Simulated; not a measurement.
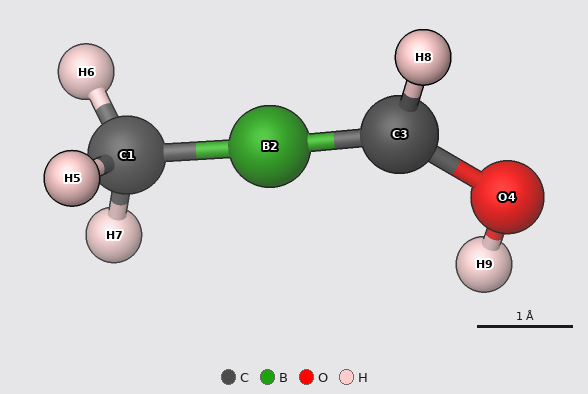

The input geometry (ball-and-stick view, seen at a tilt; atoms are numbered from 1 in the order of the input). Bond lengths as drawn: B–C 1.39 to 1.53 Å, C–H 1.09 to 1.10 Å, C–O 1.38 Å and H–O 0.96 Å.

# Single-point calculation of C₂H₅BO

The run: single-point calculation of C₂H₅BO. Method and program: RKS PBE0-D4/def2-TZVPP.

The geometry comes from this level: PBE0-D4/def2-TZVP.

The program's output
```
Functional definition: PBE0
  name "PBE0"
  cite "Adamo & Barone, J. Chem. Phys. 110, 6158 (1999) doi:10.1063/1.478522"
  cite "Perdew, Burke & Ernzerhof, Phys. Rev. Lett. 77, 3865 (1996) doi:10.1103/PhysRevLett.77.3865"
  parent pbe
  parameter a = 0.25
  parameter kappa = 0.804
  parameter beta = 0.06672455060314922
  exchange = (1 - a)*pbe_x(kappa = kappa, mu = beta*pi^2/3) + a*exact_x
  correlation = pbe_c(beta = beta)
975 factors; their error is unknown
mean field evaluation 1: about -4864.1609 eV, gradient 6.4e1 eV
mean field evaluation 2: about -4859.4971 eV, gradient 7.9e1 eV
mean field evaluation 4: about -4872.8297 eV, gradient 3.2e0 eV
mean field evaluation 8: about -4872.8511 eV, gradient 7.0e-2 eV
mean field evaluation 16: about -4872.8505 eV, gradient 8.2e-5 eV
mean field -4872.85045218 eV, -179.0739511809 hartree, gradient 8.2e-5 eV, S^2 0.000000; 0 other end points of the search recorded, 0 dependent functions left out
reference -4872.85048206 eV, -179.0739522789 hartree; 15, 15 occupied and 179, 179 virtual orbitals, 975 factors
Total energy: -4872.95358396 eV, -179.0777412039 hartree
```

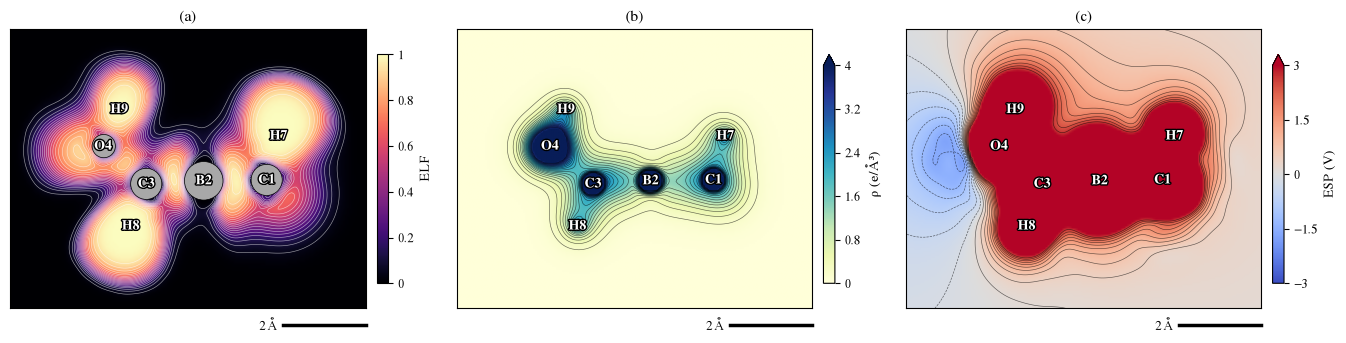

(a) electron localisation function; (b) total electron density; (c) electrostatic potential on the plane of atoms C3, O4 and H9. Grey discs, where drawn, cover atomic cores. Atoms in the plane: C, B, O and H. O–H (0.96 Å): ρ is about 3.8 e/Å³ halfway, with its minimum of 2.5 e/Å³ about 0.8 Å from O; the ELF climbs to about 1 towards the hydrogen, as it does in any bond to H (a covalent bond by its length). C–H (1.09 Å): ρ is about 2 e/Å³ halfway; the ELF climbs to about 1 towards the hydrogen; a covalent bond by its length.

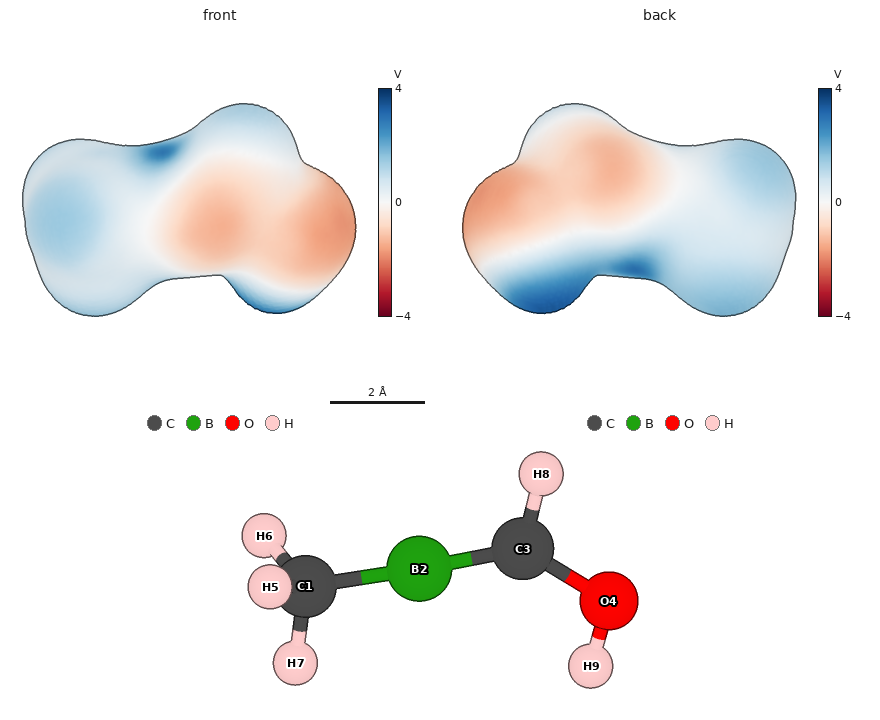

The electrostatic potential painted on the density surface at 0.004 e/bohr³, seen at a tilt and from behind; the colour scale runs from red (negative) to blue (positive). The bare structure is drawn below in the same view.

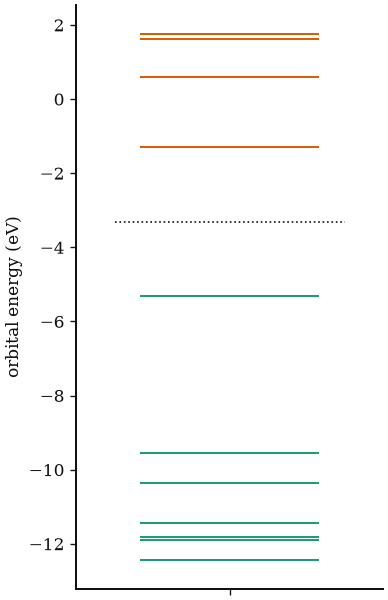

Orbital energies near the frontier; the dotted line parts filled from empty levels, and levels within 0.02 eV of each other stand side by side. Highest filled −5.32 eV, lowest empty −1.29 eV, 4.03 eV apart.

The run was set up as follows.

Input file
```yaml
crystal:
  periodic: [false, false, false]
  atoms:
    - {symbol: C, position_ang: [0.049189, 1.511139, -0.438134]}
    - {symbol: B, position_ang: [0.012341, 0.006726, -0.189831]}
    - {symbol: C, position_ang: [-0.017837, -1.376791, -0.017458]}
    - {symbol: O, position_ang: [-0.099778, -2.227163, 1.062812]}
    - {symbol: H, position_ang: [0.978964, 1.867103, -0.888238]}
    - {symbol: H, position_ang: [-0.805031, 1.891416, -1.003384]}
    - {symbol: H, position_ang: [-0.008855, 1.974512, 0.557967]}
    - {symbol: H, position_ang: [0.035209, -1.937445, -0.952747]}
    - {symbol: H, position_ang: [-0.144204, -1.709496, 1.869014]}
basis:
  gaussian: {orbitals: def2-TZVPP}
hamiltonian: {xc: pbe0, dispersion: d4}
output: {orbitals: {seedname: orbitals}}
```

Command:
```bash
dft run in.yaml --threads 2 --pin off --events-out ev --progress --plain --max-ram 4352MiB
```

Results in brief

| quantity | value |
| --- | --- |
| outcome | converged |
| total energy | −4872.9536 eV |
| mean-field energy | −4872.8505 eV |
| dispersion energy | −0.1031 eV |
| SCF solution under orbital rotations | stable |
| HOMO | −5.32 eV |
| LUMO | −1.29 eV |
| hardware | 2 threads of Intel Xeon, 11 GiB of memory available, shared host |
| wall time | 2.3 s (CPU time 4.2 s) |
| peak memory | 0.36 GiB |
